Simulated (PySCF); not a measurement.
# C5H6O2: NMR shifts

What NMR shifts should C5H6O2 (`C=COC(=O)C=C`) show?

The runs use PySCF 2.14.0, with density-fitted response routines of our own; the level of theory stands in each step. All values are computed, except where a source is named. Atoms count from 0, in the outputs and in this text.

### 1 The starting structure

13 atoms, charge 0, multiplicity 1; geometry from: GFN2-xTB.

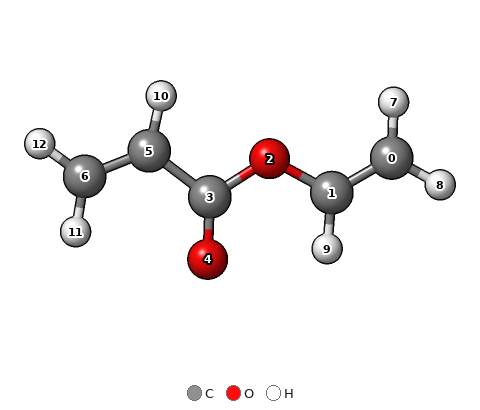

The starting geometry (carbon grey, oxygen red, hydrogen white), atoms numbered.

### 2 NMR shieldings: PBE0/pcSseg-1

The job: settings as JSON, then the geometry in Å.

```
{"job": {"kind": "nmr", "xc": "PBE0", "basis": "pcSseg-1"}, "charge": 0, "multiplicity": 1}
C     -2.973709    -0.235322     0.195518
C     -1.810350     0.379674     0.091821
O     -0.631624    -0.321635     0.136745
C      0.530954     0.360104     0.029184
O      0.600960     1.554779    -0.107044
C      1.672803    -0.572086     0.101683
C      2.921655    -0.135647     0.019478
H     -3.034771    -1.302157     0.317203
H     -3.891592     0.319456     0.159395
H     -1.694878     1.449497    -0.032253
H      1.418172    -1.613775     0.224915
H      3.120398     0.916748    -0.103015
H      3.767595    -0.799150     0.070049
```

With the program's defaults for keys left out, this is: GIAO PBE0/pcSseg-1 NMR shielding, non-relativistic, gas phase.

Predict these results of the whole session: 13C shifts against TMS (PBE0/pcSseg-1); 1H shifts against TMS (PBE0/pcSseg-1); 17O shifts against H2O (PBE0/pcSseg-1).

As calculated:

| quantity | value |
| --- | --- |
| 13C shifts against TMS (PBE0/pcSseg-1) | 168.2, 149.4, 143.1, 135.8, 102.4 ppm |
| 1H shifts against TMS (PBE0/pcSseg-1) | 8.01, 7.10, 6.36, 6.34, 5.17, 4.91 ppm |
| 17O shifts against H2O (PBE0/pcSseg-1) | 400.8, 264.2 ppm |
| measured, and computed on the same scale | H9 δ 7.39, 8.01; H8 δ 4.62, 4.91; H7 δ 4.96, 5.17 ppm |

In words: At PBE0/pcSseg-1: The widest tensor belongs to O4: span 659 ppm, with a paramagnetic part of -468 ppm. Against the measured 1H shifts the unscaled results are off by 0.37 ppm on average (signed mean +0.37, 3 signals). Vibration, temperature and solvent are missing from the calculation, and it holds one conformer, so part of the miss against the measured shifts is not the functional's.

**Sources of the measured values.**

Pretsch, Buehlmann, Badertscher, Structure Determination of Organic Compounds, 4th ed. (2009) reports, for a solution: 1H shift of H9 against TMS 7.39 ppm; 1H shift of H8 against TMS 4.62 ppm; 1H shift of H7 against TMS 4.96 ppm.

Time and hardware: the PBE0/pcSseg-1 NMR shielding run behind this (13 atoms in its input) took 14 s (wall time) on one thread (processor not recorded).
